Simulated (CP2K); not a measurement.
# C5H6 (cyclopentadiene): PBE/6-31G(d) (spherical functions)

Aim: the energy change on altering one bond length of C5H6 (cyclopentadiene) at PBE/6-31G* (spherical functions), from 2 runs. 

The results are computed with CP2K 2026.2.

**Measured values to compare with.**

From NIST CCCBDB, for the gas: dipole moment 0.42 D.

The results are compared with them further down.

### Step 1. The molecule

The species is C5H6 (11 atoms), meant as a singlet with charge 0. SMILES: `C1=CCC=C1`. The coordinates come from a PBE0-D4/def2-TZVP relaxation.

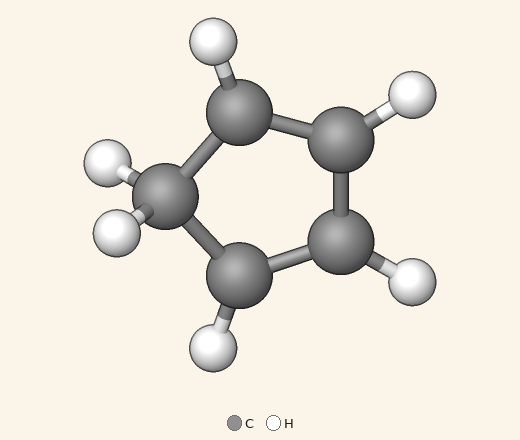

Viewed from a chosen angle; carbon grey, hydrogen white.

### Step 2. The energy at PBE/6-31G(d) (spherical functions)

The input, molecule.inp:

```
&FORCE_EVAL
   METHOD QUICKSTEP
   &DFT
      BASIS_SET_FILE_NAME ./6_31gs.basis
      POTENTIAL_FILE_NAME POTENTIAL
      CHARGE 0
      MULTIPLICITY 1
      ! Quickstep
      &QS
         METHOD GAPW
         EPS_DEFAULT 1.0E-10
      &END QS
      ! plane-wave cutoff in Ry
      &MGRID
         CUTOFF 280
         REL_CUTOFF 50
         NGRIDS 4
      &END MGRID
      ! isolated system
      &POISSON
         PERIODIC NONE
         POISSON_SOLVER MULTIPOLE
      &END POISSON
      ! self-consistent field
      &SCF
         SCF_GUESS ATOMIC
         EPS_SCF 1.0E-07
         MAX_SCF 100
         ADDED_MOS 3
         &DIAGONALIZATION
            ALGORITHM STANDARD
         &END DIAGONALIZATION
         &MIXING
            METHOD BROYDEN_MIXING
            ALPHA 0.2
            NBUFFER 8
         &END MIXING
      &END SCF
      &XC
         &XC_FUNCTIONAL
            &GGA_X_PBE
            &END GGA_X_PBE
            &GGA_C_PBE
            &END GGA_C_PBE
         &END XC_FUNCTIONAL
      &END XC
      ! extra output
      &PRINT
         &MOMENTS
            PERIODIC F
            REFERENCE COM
            MAX_MOMENT 1
         &END MOMENTS
         &MO ON
            ENERGIES T
            OCCUPATION_NUMBERS T
            NDIGITS 6
            &EACH
               QS_SCF 0
            &END EACH
            ADD_LAST NUMERIC
         &END MO
         &LOWDIN ON
         &END LOWDIN
         &HIRSHFELD OFF
         &END HIRSHFELD
      &END PRINT
   &END DFT
   &SUBSYS
      &CELL
         ABC [angstrom] 11.1 9.3 11.2
         PERIODIC NONE
      &END CELL
      &COORD
         C      4.490050     5.413700     5.559450
         C      4.952950     4.993500     6.747050
         C      6.376950     4.573300     6.594450
         C      6.656850     4.816100     5.148650
         C      5.551550     5.303500     4.563850
         H      3.491450     5.778800     5.356750
         H      4.405650     4.954500     7.678750
         H      6.526450     3.521200     6.870650
         H      7.047050     5.151200     7.244650
         H      7.608550     4.620900     4.674050
         H      5.448350     5.575600     3.521250
      &END COORD
      &KIND C
         BASIS_SET 6-31Gs
         POTENTIAL ALL
         LEBEDEV_GRID 194
         RADIAL_GRID 100
      &END KIND
      &KIND H
         BASIS_SET 6-31Gs
         POTENTIAL ALL
         LEBEDEV_GRID 194
         RADIAL_GRID 100
      &END KIND
   &END SUBSYS
&END FORCE_EVAL

&GLOBAL
   PROJECT_NAME molecule
   RUN_TYPE ENERGY
   PRINT_LEVEL MEDIUM
&END GLOBAL
```

Started as:

```console
$ OMP_NUM_THREADS=1 cp2k.psmp -i molecule.inp > molecule.out 2>&1
```

Log:

```text
CP2K| version string:                                       CP2K version 2026.2
[...]
 GLOBAL| Method name                                                        CP2K
[...]
 GLOBAL| Run type                                                         ENERGY
[...]
 DFT| Spin restricted Kohn-Sham (RKS) calculation                            RKS
 DFT| Multiplicity                                                             1
[...]
 DFT| Charge                                                                   0
[...]
 FUNCTIONAL| GGA_X_PBE:
[...]
 FUNCTIONAL| GGA_C_PBE:
[...]
 QS| Method:                                                                GAPW
[...]
 QS| Density cutoff [a.u.]:                                                140.0
[...]
 QS| Relative density cutoff [a.u.]:                                        25.0
[...]
                             - Atoms:                                         11
[...]
                             - Spherical basis functions:                     82
[...]
 Number of electrons:                                                         36
[...]
     1 NoMix/Diag. 0.20E+00    0.9     0.50886691      -194.7828681144 -1.95E+02
[...]
    31 Broy./Diag. 0.20E+00    1.1     0.00000005      -193.8285816054 -2.68E-07
  *** SCF run converged in    31 steps ***
[...]
  Overlap energy of the core charge distribution:               0.00001408396343
  Self energy of the core charge distribution:               -154.02657684847242
  Core Hamiltonian energy:                                    -33.46424416241550
  Hartree energy:                                              62.62039457535727
  Exchange-correlation energy:                                -11.66075880578955
[...]
                     Mulliken Population Analysis
 #  Atom  Element  Kind  Atomic population                           Net charge
       1     C        1          6.117262                             -0.117262
       2     C        1          6.138419                             -0.138419
       3     C        1          6.387581                             -0.387581
       4     C        1          6.138348                             -0.138348
       5     C        1          6.117239                             -0.117239
       6     H        2          0.870855                              0.129145
       7     H        2          0.866280                              0.133720
       8     H        2          0.812838                              0.187162
       9     H        2          0.814077                              0.185923
      10     H        2          0.866149                              0.133851
      11     H        2          0.870952                              0.129048
 # Total charge                             36.000000                  0.000000
[...]
  Dipole moment [Debye]
    X=  0.3243168E+00 Y= -0.1924974E+00 Z=  0.3655765E+00  Total=      0.5252455
 ENERGY| Total FORCE_EVAL ( QS ) energy [hartree]           -193.828581605396380
[...]
```

Run time: 35 s. Hardware: 1 thread of Arm Neoverse V2, shared host; peak memory 1.1 GiB.

### Step 3. The distorted shape

The input, molecule.xyz:

```xyz
11

C     -1.175422     0.394790    -0.096830
C     -0.712522    -0.025410     1.090770
C      0.711478    -0.445610     0.938170
C      0.991378    -0.202810    -0.507630
C     -0.113922     0.284590    -1.092430
H     -2.174022     0.759890    -0.299530
H     -1.259822    -0.064410     2.022470
H      0.860978    -1.497710     1.214370
H      1.381578     0.132290     1.588370
H      1.943078    -0.398010    -0.982230
H     -0.232600     0.597500    -2.291400
```

The input, job.inp:

```
&force_eval
  method QS
  &dft
    basis_set_file_name ./6_31gs.basis
    potential_file_name POTENTIAL
    charge 0
    multiplicity 1
    ! Quickstep
    &qs
      method GAPW
      eps_default 1.0E-10
    &end qs
    ! real-space grids
    &mgrid
      cutoff 280
      rel_cutoff 50
      ngrids 4
    &end mgrid
    ! isolated system
    &poisson
      periodic NONE
      poisson_solver MULTIPOLE
    &end poisson
    &scf
      scf_guess ATOMIC
      eps_scf 1.0E-06
      max_scf 50
      &ot ON
        minimizer DIIS
        preconditioner FULL_SINGLE_INVERSE
      &end ot
      &outer_scf
        eps_scf 1.0E-06
        max_scf 5
      &end outer_scf
    &end scf
    &xc
      &xc_functional
        &gga_x_pbe
        &end gga_x_pbe
        &gga_c_pbe
        &end gga_c_pbe
      &end xc_functional
    &end xc
    ! extra output
    &print
      &moments
        periodic F
        reference COM
        max_moment 1
      &end moments
      &mo_cubes
        nlumo 1
        nhomo -1
        write_cube F
      &end mo_cubes
      &lowdin ON
      &end lowdin
      &hirshfeld OFF
      &end hirshfeld
    &end print
  &end dft
  ! atoms, cell and kinds
  &subsys
    &cell
      abc [angstrom] 11.1 9.3 11.3
      periodic NONE
    &end cell
    &topology
      coord_file_name molecule.xyz
      coord_file_format XYZ
      &center_coordinates
      &end center_coordinates
    &end topology
    &kind C
      basis_set 6-31Gs
      potential ALL
      lebedev_grid 194
      radial_grid 100
    &end kind
    &kind H
      basis_set 6-31Gs
      potential ALL
      lebedev_grid 194
      radial_grid 100
    &end kind
  &end subsys
&end force_eval

&global
  project job
  run_type ENERGY
  print_level MEDIUM
&end global
```

Started as:

```console
$ OMP_NUM_THREADS=1 cp2k.psmp -i job.inp -o job.out
```

Log (excerpt; [...] marks lines left out):

```text
CP2K| version string:                                       CP2K version 2026.2
[...]
 GLOBAL| Method name                                                        CP2K
[...]
 GLOBAL| Run type                                                         ENERGY
[...]
 DFT| Spin restricted Kohn-Sham (RKS) calculation                            RKS
 DFT| Multiplicity                                                             1
[...]
 DFT| Charge                                                                   0
[...]
 FUNCTIONAL| GGA_X_PBE:
[...]
 FUNCTIONAL| GGA_C_PBE:
[...]
 QS| Method:                                                                GAPW
[...]
 QS| Density cutoff [a.u.]:                                                140.0
[...]
 QS| Relative density cutoff [a.u.]:                                        25.0
[...]
                             - Atoms:                                         11
[...]
                             - Spherical basis functions:                     82
[...]
 Number of electrons:                                                         36
[...]
     1 OT DIIS     0.80E-01    0.9     0.43069239      -185.1991961580 -1.85E+02
[...]
    44 OT DIIS     0.80E-01    0.9     0.00000099      -193.8180179970 -3.07E-12
  *** SCF run converged in    44 steps ***
[...]
  Overlap energy of the core charge distribution:               0.00001303040749
  Self energy of the core charge distribution:               -154.02657684847242
  Core Hamiltonian energy:                                    -33.60244075995288
  Hartree energy:                                              62.73498211140667
  Exchange-correlation energy:                                -11.61196511055775
[...]
                     Mulliken Population Analysis
 #  Atom  Element  Kind  Atomic population                           Net charge
       1     C        1          6.119657                             -0.119657
       2     C        1          6.137740                             -0.137740
       3     C        1          6.386864                             -0.386864
       4     C        1          6.141983                             -0.141983
       5     C        1          6.105360                             -0.105360
[...]
  Dipole moment [Debye]
    X=  0.3306772E+00 Y= -0.2226388E+00 Z=  0.4869366E+00  Total=      0.6293033
[...]
 HOMO - LUMO gap [eV] :    3.954934
 ENERGY| Total FORCE_EVAL ( QS ) energy [hartree]           -193.818017996988658
[...]
```

Run time: 89 s. Hardware: 1 thread of Arm Neoverse V2, shared host; peak memory 0.65 GiB.

### Step 4. Outcome

At PBE/6-31G* (spherical functions):

```
                                                          quantity          value
                                         first shape: total energy  -193.82858 Eh
                                        first shape: dipole moment         0.53 D
                                          first shape: HOMO energy       -4.95 eV
                                          first shape: LUMO energy       -1.00 eV
                                        first shape: HOMO–LUMO gap        3.95 eV
                                     distorted shape: total energy  -193.81802 Eh
                                    distorted shape: dipole moment         0.63 D
                                      distorted shape: HOMO energy       -4.98 eV
                                      distorted shape: LUMO energy       -1.03 eV
                                    distorted shape: HOMO–LUMO gap        3.95 eV
energy change with the C5–H11 bond stretched from 1.082 to 1.245 Å       0.287 eV
```

What this shows: With the C5–H11 bond stretched from 1.082 to 1.245 Å the energy rises by 0.29 eV (27.7 kJ/mol). The first shape isn't relaxed at this level, so the change isn't measured from a minimum. The measured dipole moment is 0.42 D (NIST CCCBDB); the computed value is 0.11 D (25 %) too high.
